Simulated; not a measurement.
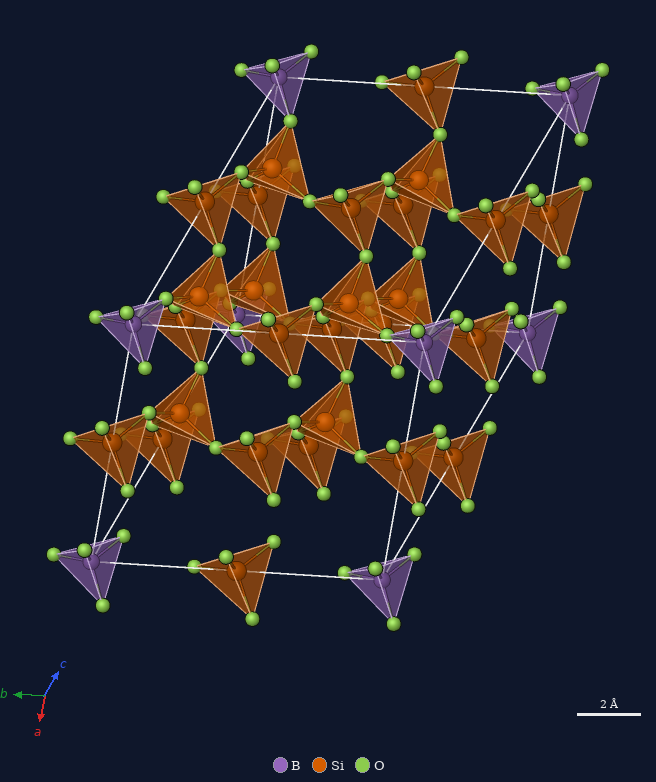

The structure (polyhedral view of the cell of the calculation, seen at an oblique angle; polyhedra are completed across the faces of the cell). An atom can appear more than once, as a periodic image.

## Single-point calculation of Si$_{15}$BO$_{32}$ (charge −1) (part 1 of 2)

System: Si$_{15}$BO$_{32}$ (defect cell, 48 atoms in the cell, total charge −1).
Method: DFT PBE, scalar-relativistic, plane waves, PAW, spin-polarised.

The structure derives from an entry of the Crystallography Open Database.

## The input
```yaml
crystal:
  lattice:
    - [9.4962, 0.0, 0.0]
    - [0.0, 9.4962, 0.0]
    - [-4.7481, -4.7481, 7.488]
  atoms:
    - { symbol: B, position: [-7.15621e-05, -1.10627e-05, -0.0001288182], spin: 0.2 }
    - { symbol: Si, position: [0.0003714485, 0.0026462138, 0.4958564254] }
    - { symbol: Si, position: [0.5064787764, -0.0003323887, 0.503820036] }
    - { symbol: Si, position: [0.5009547244, 0.0010556523, 0.0017886747] }
    - { symbol: Si, position: [-0.0025301827, 0.5046189394, 0.5038752917] }
    - { symbol: Si, position: [-0.0011457009, 0.4990203769, -0.0021923859] }
    - { symbol: Si, position: [0.4998664438, 0.5000638943, -0.0002230582] }
    - { symbol: Si, position: [0.4954987028, 0.4935045868, 0.4956716884] }
    - { symbol: Si, position: [0.116440716, 0.365006974, 0.2434872139] }
    - { symbol: Si, position: [0.1250406222, 0.3761900519, 0.7497092404] }
    - { symbol: Si, position: [0.6245701127, 0.3739339656, 0.7496378919] }
    - { symbol: Si, position: [0.6239491391, 0.3753209967, 0.2498668701] }
    - { symbol: Si, position: [0.12125553, 0.8836955425, 0.7562364893] }
    - { symbol: Si, position: [0.1270939719, 0.8787258507, 0.2435085839] }
    - { symbol: Si, position: [0.6260998833, 0.8748835259, 0.2498982996] }
    - { symbol: Si, position: [0.6349893388, 0.872859543, 0.7561087804] }
    - { symbol: O, position: [0.3065242142, 0.4851320508, 0.3637186618] }
    - { symbol: O, position: [0.3126779545, 0.5020307113, 0.8751323493] }
    - { symbol: O, position: [0.811380514, 0.5009916304, 0.8744571477] }
    - { symbol: O, position: [0.8101702672, 0.5039444435, 0.3766885112] }
    - { symbol: O, position: [0.3123627264, 1.0023415811, 0.8796104449] }
    - { symbol: O, position: [0.3180044893, 0.9979331857, 0.3781144511] }
    - { symbol: O, position: [0.8118825429, 1.0032270905, 0.3736617457] }
    - { symbol: O, position: [0.8277397122, 0.9886979722, 0.8814974891], spin: 0.15 }
    - { symbol: O, position: [0.1069308732, 0.1722153834, 0.1182844203], spin: 0.15 }
    - { symbol: O, position: [0.1267798195, 0.1899714501, 0.6227949564] }
    - { symbol: O, position: [0.6291787387, 0.1881670741, 0.6258525642] }
    - { symbol: O, position: [0.6263162049, 0.1885236934, 0.1251901324] }
    - { symbol: O, position: [0.1209251884, 0.6936237967, 0.6356647989] }
    - { symbol: O, position: [0.1223486408, 0.6876116646, 0.1201470387] }
    - { symbol: O, position: [0.6265586246, 0.6872314068, 0.1245631997] }
    - { symbol: O, position: [0.6194516876, 0.6819772868, 0.6213142704] }
    - { symbol: O, position: [0.0604468553, 0.3806839072, 0.3783952043] }
    - { symbol: O, position: [0.0628740539, 0.3737218039, 0.8743157223] }
    - { symbol: O, position: [0.5621712261, 0.3733895679, 0.8748828119] }
    - { symbol: O, position: [0.5620010243, 0.3707761513, 0.3736998001] }
    - { symbol: O, position: [0.0541151837, 0.8931223194, 0.8817576548], spin: 0.15 }
    - { symbol: O, position: [0.0576249728, 0.8791129056, 0.3641321395] }
    - { symbol: O, position: [0.5667685525, 0.8731944039, 0.376813583] }
    - { symbol: O, position: [0.5672483824, 0.8775763408, 0.87947635] }
    - { symbol: O, position: [-0.0023383389, 0.4325617509, 0.1199842648] }
    - { symbol: O, position: [-0.0032513015, 0.438273237, 0.6259805297] }
    - { symbol: O, position: [0.4960198297, 0.4333072547, 0.6227386655] }
    - { symbol: O, position: [0.4980524143, 0.4375781026, 0.1245250975] }
    - { symbol: O, position: [0.0020284902, 0.9399837332, 0.6216165007] }
    - { symbol: O, position: [0.0110569427, 0.9459477291, 0.1180496979], spin: 0.15 }
    - { symbol: O, position: [0.4990416706, 0.9369749448, 0.1251919044] }
    - { symbol: O, position: [0.5148558668, 0.9425817671, 0.6357278133] }
magnetization:
  spin_polarized: true
total_charge: -1
basis:
  ecutwfc: 420
  fft_grid_basis: typed
kpoints:
  mp_grid: { grid: [2, 2, 2] }
hamiltonian:
  xc: pbe
  pseudopotentials: { kind: paw }
scf:
  occupations: { method: gaussian, width: 0.05 }
output:
  forces: true
  stress: false
  eigenvalues: true
  bader: true
  write_density: true
  volumetric_format: npy
  populations: true
```

Machine: 4 threads of Intel Xeon (Sapphire Rapids), 32 GiB of memory available, shared host.

Launch command:
```bash
dft run input.yaml --threads 4 --pin off --max-ram 10240MiB --backend cpu --events-out ev --progress --plain --runs-dir out
```

## What the program printed
```
Engine: dft, x86_64-unknown-linux-gnu
Pseudopotentials: kind: paw
Pseudopotential: B, paw, valence charge 3, recommended cutoff 420 eV (normal), B.paw
Pseudopotential: Si, paw, valence charge 4, recommended cutoff 420 eV (normal), Si.paw
Pseudopotential: O, paw, valence charge 6, recommended cutoff 420 eV (normal), O.paw
Functional definition: PBE
  parameter kappa = 0.804
  parameter beta = 0.06672455060314922
  exchange = pbe_x(kappa = kappa, mu = beta*pi^2/3)
  correlation = pbe_c(beta = beta)
Crystal: 48 atoms, lattice volume = 675.251 Å³
Basis set: ecut = 420 eV, 13185 PW (Γ), exchange–correlation on 128×128×144 points (8 copies of the dense FFT grid, shifted against one another)
Bands: 177, of which v1, the nominal top of the filled ones, is band 128 counted from 1 (127 counted from 0)
Symmetry: 1 space group operations
Space group: P1 (ITA 1), of the structure as read, at distance tolerance 8.8e-5 Å
Magnetic group: BNS 1.1 (UNI 1), of the structure as read, at distance tolerance 8.8e-5 Å
k-points: 8
Non-local potential: B, projectors of the file, l = 0: 2, l = 1: 2, l = 2: 1
Non-local potential: Si, projectors of the file, l = 0: 2, l = 1: 2, l = 2: 2
Non-local potential: O, projectors of the file, l = 0: 2, l = 1: 2, l = 2: 1
PAW form: soft (Blöchl's): semilocal exchange-correlation on the pseudo side does not see the compensation charge
PAW one-centre angular grid: B, 110 points (default); XC on 64 Gauss nodes
PAW one-centre angular grid: Si, 110 points (default); XC on 64 Gauss nodes
PAW one-centre angular grid: O, 110 points (default); XC on 64 Gauss nodes
Initial density: superposition of atomic densities (chi_scale 0.1, normalization cell, long waves kept (reshape's long-wave potential 0.09 eV rms))
Starting moments: Σ|m| = 0.8 μB on 5 of 48 sites
Initial wavefunctions: pseudopotential atomic-orbital guess
Functional: x = pbe(κ = 0.804, μ = 0.2195149727645171), c = pbe(β = 0.06672455060314922)
SCF iter   1: F=—  HF=-27922.089016 eV  |F-HF|=—  |Δ(HF+E_count)|=         —  Δρ=5.84e-2 (↑5.63e-2 ↓5.84e-2)  dr2=8.22e1  dr2_m=8.64e-2  M=0.000 μB ∫|m|=0.093 μB  β_m=0.30  ethr=3.10e-3  ⟨swp⟩=6.6  Hψ=12812  notcnv=0  defer=194
preconditioner: auto → Resta (q_TF=auto, 2.321 Å⁻¹)  ε∞=2.7  [insulator: Δε(μ)=6.218 eV  Ē_g=17.754 eV  σ=0.050 eV  W_gap=1.00  n_scr=144 (ndim 8)  ℏωp=22.9 eV  f_vac=0.109  D(μ)=0.00/eV (n_scr^D=0)  ε∞_Penn≈2.7]
spin=Collinear: Resta preconditioning applied to the charge; magnetization (m = ρ↑ − ρ↓) channel mixes plain (no charge-response kernel on spin).
SCF iter   2: F=—  HF=-27902.391376 eV  |F-HF|=—  |Δ(HF+E_count)|=    1.97e1  Δρ=2.70e-2 (↑2.59e-2 ↓2.70e-2)  dr2=1.73e1  dr2_m=4.37e-2  M=0.000 μB ∫|m|=0.076 μB  β_m=0.30  ethr=3.10e-3  ⟨swp⟩=3.0  Hψ=5449  notcnv=0  defer=682
SCF iter   3: F=—  HF=-27898.870495 eV  |F-HF|=—  |Δ(HF+E_count)|=    3.52e0  Δρ=1.49e-2 (↑1.49e-2 ↓1.46e-2)  dr2=2.51e0  dr2_m=2.26e-2  M=0.000 μB ∫|m|=0.064 μB  β_m=0.30  ethr=3.10e-3  ⟨swp⟩=2.9  Hψ=4245  notcnv=0  defer=682
SCF iter   4: F=—  HF=-27898.866550 eV  |F-HF|=—  |Δ(HF+E_count)|=   3.94e-3  Δρ=2.10e-3 (↑1.88e-3 ↓2.10e-3)  dr2=5.87e-2  dr2_m=1.17e-2  M=0.000 μB ∫|m|=0.050 μB  β_m=0.30  ethr=9.82e-4  ⟨swp⟩=3.0  Hψ=4966  notcnv=0  defer=682
SCF iter   5: F=—  HF=-27898.894228 eV  |F-HF|=—  |Δ(HF+E_count)|=   2.77e-2  Δρ=1.56e-3 (↑1.56e-3 ↓1.54e-3)  dr2=2.38e-2  dr2_m=6.22e-3  M=0.000 μB ∫|m|=0.039 μB  β_m=0.30  ethr=2.29e-5  ⟨swp⟩=2.5  Hψ=4174  notcnv=0  defer=682
SCF iter   6: F=—  HF=-27898.925059 eV  |F-HF|=—  |Δ(HF+E_count)|=   3.08e-2  Δρ=8.03e-4 (↑8.03e-4 ↓7.40e-4)  dr2=1.28e-3  dr2_m=3.33e-3  M=0.000 μB ∫|m|=0.030 μB  β_m=0.30  ethr=9.29e-6  ⟨swp⟩=2.0  Hψ=3852  notcnv=0  defer=682
SCF iter   7: F=—  HF=-27898.926776 eV  |F-HF|=—  |Δ(HF+E_count)|=   1.72e-3  Δρ=5.72e-4 (↑5.46e-4 ↓5.72e-4)  dr2=3.73e-4  dr2_m=1.81e-3  M=0.000 μB ∫|m|=0.023 μB  β_m=0.30  ethr=5.00e-7  ⟨swp⟩=2.0  Hψ=3750  notcnv=0  defer=682
Mixer restart at iter 7: flushing history
spin-set hold released at iteration 7 (site moments contracting): the magnetisation degrees of freedom join the quasi-Newton model from the next iteration; the mixer history was flushed
SCF iter   8: F=—  HF=-27898.927351 eV  |F-HF|=—  |Δ(HF+E_count)|=   5.75e-4  Δρ=4.19e-4 (↑4.05e-4 ↓4.19e-4)  dr2=1.91e-4  dr2_m=9.88e-4  M=0.000 μB ∫|m|=0.018 μB  β_m=0.65  ethr=1.46e-7  ⟨swp⟩=2.0  Hψ=3444  notcnv=0  defer=682
SCF iter   9: F=—  HF=-27898.928130 eV  |F-HF|=—  |Δ(HF+E_count)|=   7.79e-4  Δρ=2.67e-5 (↑2.56e-5 ↓2.67e-5)  dr2=5.37e-6  dr2_m=3.24e-6  M=0.000 μB ∫|m|=0.002 μB  β_m=0.79  ethr=7.45e-8  ⟨swp⟩=2.9  Hψ=4545  notcnv=0  defer=682
SCF iter  10: F=—  HF=-27898.928741 eV  |F-HF|=—  |Δ(HF+E_count)|=   6.11e-4  Δρ=1.12e-5 (↑1.12e-5 ↓6.69e-6)  dr2=1.27e-6  dr2_m=1.75e-7  M=0.000 μB ∫|m|=0.001 μB  β_m=0.81  ethr=2.10e-9  ⟨swp⟩=2.5  Hψ=4727  notcnv=0  defer=682
SCF iter  11: F=—  HF=-27898.928742 eV  |F-HF|=—  |Δ(HF+E_count)|=   9.55e-7  Δρ=5.11e-6 (↑3.91e-6 ↓5.11e-6)  dr2=4.13e-7  dr2_m=9.47e-9  M=0.000 μB ∫|m|=0.000 μB  β_m=0.71  ethr=4.98e-10  ⟨swp⟩=2.1  Hψ=4180  notcnv=0  defer=682
SCF iter  12: F=—  HF=-27898.928742 eV  |F-HF|=—  |Δ(HF+E_count)|=   1.74e-8  Δρ=6.51e-7 (↑5.28e-7 ↓6.51e-7)  dr2=1.05e-8  dr2_m=6.83e-10  M=0.000 μB ∫|m|=0.000 μB  β_m=0.84  ethr=3.91e-11  ⟨swp⟩=14.6  Hψ=18863  notcnv=0
iter 13 met the thresholds in force, and the SCF goes on: an eigenvalue changes by 0.07 meV, over its tolerance of 0.05 meV (output.eigenvalues, Limitations)
SCF iter  13: F=-27898.928742 eV  HF=-27898.928742 eV  |F-HF|=1.75e-9  |Δ(HF+E_count)|=   1.46e-8  Δρ=4.85e-7 (↑4.85e-7 ↓3.69e-7)  dr2=3.38e-9  dr2_m=1.35e-10  M=0.000 μB ∫|m|=0.000 μB  β_m=0.74  ethr=4.10e-12  ⟨swp⟩=3.0  Hψ=6440  notcnv=0
SCF iter  14: F=-27898.928742 eV  HF=-27898.928742 eV  |F-HF|=1.09e-10  |Δ(HF+E_count)|=  7.28e-12  Δρ=1.31e-7 (↑8.77e-8 ↓1.31e-7)  dr2=1.35e-10  dr2_m=4.51e-11  M=0.000 μB ∫|m|=0.000 μB  ethr=1.32e-12  ⟨swp⟩=1.0  Hψ=6855  notcnv=0
SCF 1 converged in 14 iterations: F = -27898.928742 eV  dr2 = 1.35e-10
  greatest PAW one-centre occupation: 0.863 electrons in one spin orbital (limit 2), on the O atom at site 46 (counted from 0), in its partial waves of l = 0
```

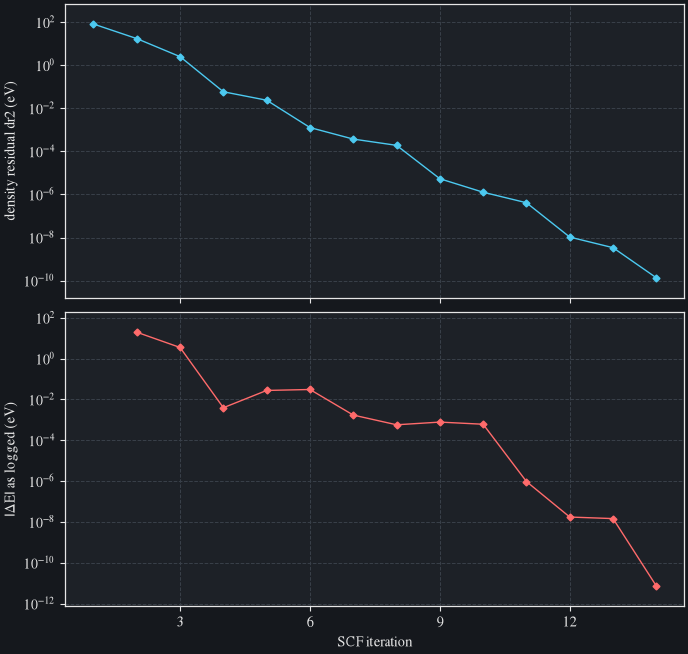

Convergence of the self-consistent field: density residual dr2 and size of the energy change against the SCF iteration. The residual falls at every step.

```
WARN: the starting moments were not kept: the SCF closed with an absolute magnetisation of 8.0e-6 μB, where they sum to 0.8 μB in size (5 sites). That is at most 0.1 of that sum. Measured as dr2_m measures the in/out step, that magnetisation stands 9.1e-12 eV from none, at or under the dr2_threshold of 1.0e-7 eV: it is no larger than a step whose dr2_m would equal this threshold. The system may hold no moment; this SCF shows only that its start led to no more than that. To try another start: raise the starting moments (crystal.atoms[].spin, magnetization.per_species, magnetization.initial_magnetization, or on a non-collinear deck that types none of these the spinor_matrix: blocks that start its atoms; where the total moment is fixed, keep their sum and leave initial_magnetization as it is; typed ones take the place of any that the run laid by itself, positive ones on a crystal's lanthanoids without a Hubbard term where scf.initial_density.shell_occupations: [] is typed) or, if the notice of its spin-set hold's release reads "site moments contracting" or "site moments show no strong build", lengthen the hold (scf.mixing.spin_hold: { on: { confirm: 4 } }). Each may lead to a state that holds a moment. A second SCF, from the converged charge density, with the starting moments and any scf.initial_density.shell_occupations laid on it anew, would have followed, and was not run: the deck does not ask for one (magnetization.retry_lost_moments is false, the default). To let it run, set magnetization.retry_lost_moments: true and run the deck again, where that key's refused combinations let it; where memory then withholds it, that run's warning says so.
SCF converged after 14 iterations
an eigenvalue changed by more than its tolerance at an iteration that met the thresholds in force, so the SCF went on 1 time: the last check found none over its tolerance
Magnetization: 0.0000 μB (128.0000 up, 128.0000 down)
Absolute magnetization: 0.0000 μB (∫|ρ↑−ρ↓|, with the PAW one-centre terms)
Spin contamination: 0.0000 ħ² per cell (⟨S²⟩ above its minimum at these occupations)
Per-site moments (μB) at R_I (Å): [(-1.1640014207218765e-7, 0.6040078401034312), (-1.3428162186864494e-9, 0.6701931288169292), (-1.5109762677843027e-9, 0.6701989730842849), (-2.0440569084529185e-9, 0.6709323186705176), (-1.4544594339056477e-9, 0.6701539506338433), (-2.052765190243547e-9, 0.6709327422961968), (-1.9102671151426248e-10, 0.6714820323947902), (-1.6616512598309642e-9, 0.670202181182981), (8.216397175466305e-8, 0.6697879441892169), (1.7303297594825017e-10, 0.6704474032954807), (2.382035680099719e-10, 0.6704513446756626), (1.6725782508548297e-10, 0.6704470310636005), (8.252500931497952e-8, 0.6698267606305857), (8.268875051222383e-8, 0.6698112612358934), (2.305225569871252e-10, 0.6704285107713315), (8.233474630614613e-8, 0.6697730163235696), (4.2754376607074794e-8, 0.670202181182981), (5.512323604489771e-9, 0.6713463444810633), (1.87658751697838e-9, 0.6709327422961968), (3.2635232063210807e-9, 0.6707435922886936), (4.139849218916335e-8, 0.6719899160524689), (3.506786905479956e-8, 0.6698112612358934), (3.192227800780977e-9, 0.6704285107713315), (-7.711400438118311e-7, 0.6040078401034312), (-7.710572677036237e-7, 0.6040116933344766), (2.980905158133653e-9, 0.6707482336145336), (3.411222665972769e-9, 0.6704513446756626), (1.6900100574012877e-9, 0.6709531018556081), (4.2668306278360385e-8, 0.6701539506338433), (4.1419902567554206e-8, 0.6719612951735214), (5.456801648097524e-9, 0.6713533773687873), (3.57673479060676e-8, 0.6697730163235696), (3.589760772636367e-8, 0.6697879441892169), (2.953772177805744e-9, 0.6709499280406571), (6.429655109065021e-9, 0.6713564338913268), (4.79506322854556e-9, 0.6704470310636005), (-7.731477741019195e-7, 0.6041117249474579), (4.2475774609531874e-8, 0.6701931288169292), (3.834071467870829e-9, 0.6707370024242076), (4.1515667004737583e-8, 0.6719943132690573), (4.169624082863309e-8, 0.6719816043842096), (4.566704496383412e-9, 0.6704474032954807), (4.075824500561196e-9, 0.6707313869422528), (6.386306784695329e-9, 0.6713474205639133), (3.549730949979539e-8, 0.6698267606305857), (-7.732385449073358e-7, 0.6040915301366278), (3.10530133107833e-9, 0.6709323186705176), (4.243748915754128e-8, 0.6701989730842849)]
Free energy (F): -27898.928742 eV
Harris-Foulkes:  -27898.928742 eV  (|F-HF|=1.09e-10)
Internal energy: -27898.928742 eV  (E = F + TS)
E sigma→0 (E₀):  -27898.928742 eV
Fermi energy:    4.860754 eV
--- Per-component energies (eV) ---
  E_band       = -1377.773625
  E_kinetic    = 6438.386119
  E_local      = -17673.519653  (includes V_loc(G=0)·N_el)
  E_nonlocal   = 1909.658123
  E_hartree    = 6479.754735
  E_xc         = -3249.446732
  E_vxc        = -3790.148701  (∫ρ·V_xc dr)
  E_paw        = -12862.217368  (= ΣΔE_a)
  E_vpaw       = -1221.741238  (= ΣTr[D̂ρ^β])
  E_aug_tail   = 0.082769  (compensation charges beyond the density's cutoff)
  E_ewald      = -8941.626734
  E_smearing   = -0.000000  (= −TS)
  E_closure    = 0.000000  (closes the sum)
  E_deformation_potential = -10.485123  (in the stress; not in F)
  Σ components = -27898.928742   (vs F -27898.928742, Δ=0.00e0)
```

The run behind this (48 atoms in its input) needed 3.4 min (wall time) on 4 threads of Intel Xeon Platinum 8488C (Sapphire Rapids). The machine was shared, and the program was a development build.
